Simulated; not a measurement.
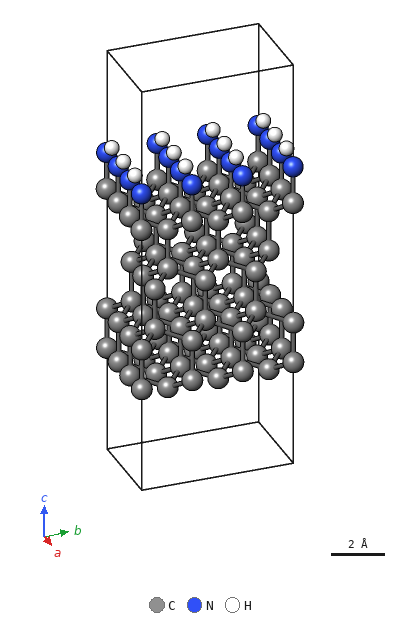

Fig. 1: The input geometry (ball-and-stick view of the 3 × 3 repeat of the cell, with the vacuum cut short, seen slightly off an axis). An atom can appear more than once, as a periodic image. Near neighbours in the periodic cell (some may lie outside the picture): C has 3 C at 1.54 Å; C has 4 C at 1.53 to 1.56 Å; C has 3 C at 1.55 to 1.56 Å and 1 N at 1.40 Å; N has 1 C at 1.40 Å and 1 H at 1.08 Å; H has 1 N at 1.08 Å.

**C8HN: single-point calculation (part 1 of 3)**

System: C8HN (slab, 10 atoms in the cell).
Method: DFT, PBEsol, plane waves, PAW, spin-polarised.

The structure derives from an entry of the Crystallography Open Database. Figures and captions count atoms from 1; the log counts them from 0 in places.

### The program's output
```
Engine: dft, aarch64-unknown-linux-gnu
Pseudopotentials: kind: paw
Pseudopotential: C, paw, valence charge 4, recommended cutoff 420 eV (normal), C.paw
Pseudopotential: N, paw, valence charge 5, recommended cutoff 420 eV (normal), N.paw
Pseudopotential: H, paw, valence charge 1, recommended cutoff 420 eV (normal), H.paw
Functional definition: PBEsol
  exchange = pbesol_x
  correlation = pbesol_c
Crystal: 10 atoms, lattice volume = 145.843 Å³
Basis set: ecut = 420 eV, 2855 PW (Γ), exchange–correlation on 36×36×360 points (8 copies of the dense FFT grid, shifted against one another)
Bands: 30, of which v1, the nominal top of the filled ones, is band 19 counted from 1 (18 counted from 0)
Symmetry: 1 space group operations
k-points: 74 of 144 (time reversal used)
Non-local potential: C, projectors of the file, l = 0: 2, l = 1: 2, l = 2: 1
Non-local potential: N, projectors of the file, l = 0: 2, l = 1: 2, l = 2: 1
Non-local potential: H, projectors of the file, l = 0: 2, l = 1: 1
PAW form: soft (Blöchl's): semilocal exchange-correlation on the pseudo side does not see the compensation charge
PAW frozen core: C, regenerated for the run's functional, and the local potential with it (the file was generated under x = pbe(κ = 0.804, μ = 0.2195149727645171), c = pbe(β = 0.06672455060314922))
PAW frozen core: N, regenerated for the run's functional, and the local potential with it (the file was generated under x = pbe(κ = 0.804, μ = 0.2195149727645171), c = pbe(β = 0.06672455060314922))
PAW one-centre angular grid: C, 110 points (default); XC on 64 Gauss nodes
PAW one-centre angular grid: N, 110 points (default); XC on 64 Gauss nodes
PAW one-centre angular grid: H, 110 points (default); XC on 64 Gauss nodes
Initial density: superposition of atomic densities (neutral atoms: chi_scale 0, normalization atom)
Starting moments: Σ|m| = 2 μB on 1 of 10 sites
Initial wavefunctions: pseudopotential atomic-orbital guess
Functional: x = pbesol(κ = 0.804, μ = 0.12345679012345678), c = pbesol(β = 0.046)
```

Timing: the run behind this (10 atoms in its input) took 86 s on 2 threads of Arm Neoverse V2, with a peak memory of 0.71 GiB. Command: `dft run input.yaml --threads 2 --pin off --max-ram 5120MiB --backend cpu --events-out ev --progress --plain --runs-dir out`. The host was shared, so the time is rough. The program was a development build.
